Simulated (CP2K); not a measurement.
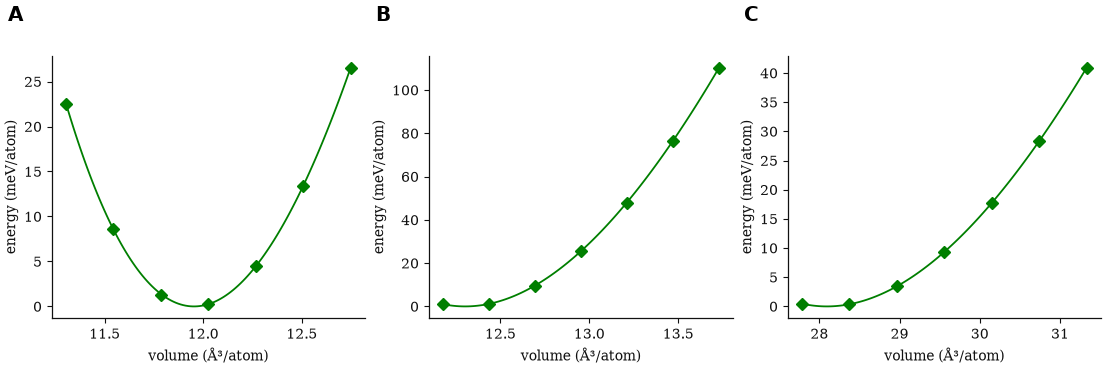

Each panel shows the energy against volume for one of these solids: CrBr₂, C2/m (No. 12); MnO₂, P6_3/mmc (No. 194); NbCo₂, Fd-3m (No. 227).

Calculation (CP2K 2026.2): DFT in Gaussian orbitals with a plane-wave density, collinear spins; energies at scaled volumes of the given cell, shape and fractions fixed, counted from the fit's minimum, third-order Birch-Murnaghan fit. Level: PBEsol, collinear spin.

**Which panel belongs to which solid?**

A is MnO₂ (energy from 0.32 meV/atom to 26.51 meV/atom, V0 11.95 Å³/atom, B0 183 GPa); B is NbCo₂ (energy from 1 meV/atom to 110 meV/atom, V0 12.3 Å³/atom, B0 260 GPa); C is CrBr₂ (energy from 0.37 meV/atom to 40.85 meV/atom, V0 28.09 Å³/atom, B0 43.2 GPa).

For CrBr₂, limits of the calculation: shape and atomic fractions are frozen while scaling, which makes layered, chain and framework solids too stiff.

For MnO₂, limits of the calculation: shape and atomic fractions are frozen while scaling, which makes layered, chain and framework solids too stiff.

Run times: 3 timed runs behind this (PBEsol equation of state; inputs of 3 to 6 atoms) needed 6.2 to 28 min of wall time each, on 1 to 4 threads of Arm Neoverse V1 or Arm Neoverse V2. The hosts were shared with other jobs, which can slow a run.
